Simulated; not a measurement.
**BH2TeF: single-point calculation**

- system: BH2TeF
- method: RKS PBE-D4/def2-TZVPP

The geometry comes from this level: PBE0-D4/def2-TZVP.

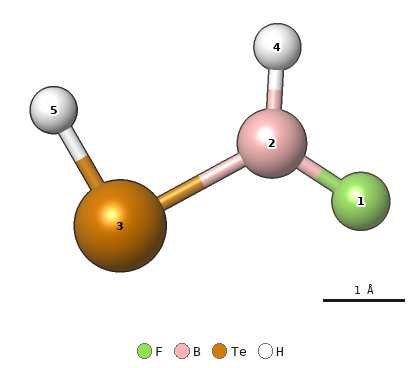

Figure 1. The input geometry (ball-and-stick view, seen on its broad side; atoms are numbered from 1 in the order of the input). Bond lengths as drawn: B–F 1.32 Å, B–H 1.19 Å, B–Te 2.15 Å and H–Te 1.66 Å.

**Input**
```yaml
crystal:
  periodic: [false, false, false]
  atoms:
    - {symbol: F, position_ang: [0.054160, -1.843572, -0.273211]}
    - {symbol: B, position_ang: [-0.201409, -0.596302, 0.073165]}
    - {symbol: Te, position_ang: [1.074939, 0.960079, -0.671797]}
    - {symbol: H, position_ang: [-1.128666, -0.358413, 0.787496]}
    - {symbol: H, position_ang: [0.200944, 2.121752, 0.120132]}
basis:
  gaussian: {orbitals: def2-TZVPP}
hamiltonian: {xc: pbe, dispersion: d4}
```

Launch command:
```bash
dft run in.yaml --threads 2 --pin off --events-out ev --progress --plain --max-ram 4352MiB
```

**The program's output**
```
Functional definition: PBE
  name "PBE"
  cite "Perdew, Burke & Ernzerhof, Phys. Rev. Lett. 77, 3865 (1996) doi:10.1103/PhysRevLett.77.3865"
  parent pbe
  parameter kappa = 0.804
  parameter beta = 0.06672455060314922
  exchange = pbe_x(kappa = kappa, mu = beta*pi^2/3)
  correlation = pbe_c(beta = beta)
829 factors; their error is unknown
mean field evaluation 1: about -10714.4882 eV, gradient 4.0e1 eV
mean field evaluation 2: about -10705.1899 eV, gradient 7.8e1 eV
mean field evaluation 4: about -10718.0465 eV, gradient 8.2e0 eV
mean field evaluation 8: about -10718.1963 eV, gradient 1.6e-1 eV
mean field evaluation 16: about -10718.0675 eV, gradient 3.9e-4 eV
mean field -10718.06745681 eV, -393.8817140706 hartree, gradient 3.2e-5 eV, S^2 0.000000; 0 other end points of the search recorded, 0 dependent functions left out
reference -10718.06749301 eV, -393.8817154010 hartree; 20, 20 occupied and 120, 120 virtual orbitals, 829 factors
Total energy: -10718.15100286 eV, -393.8847843315 hartree
```

**Summary**

- outcome: converged
- total energy: −10718.1510 eV
- mean-field energy: −10718.0675 eV
- dispersion energy: −0.0835 eV
- SCF solution under orbital rotations: stable
- hardware: 2 threads of Intel Xeon @ 2.50GHz, 11 GiB of memory available, shared host
- wall time: 1.6 s (CPU time 2.8 s)
- peak memory: 0.15 GiB
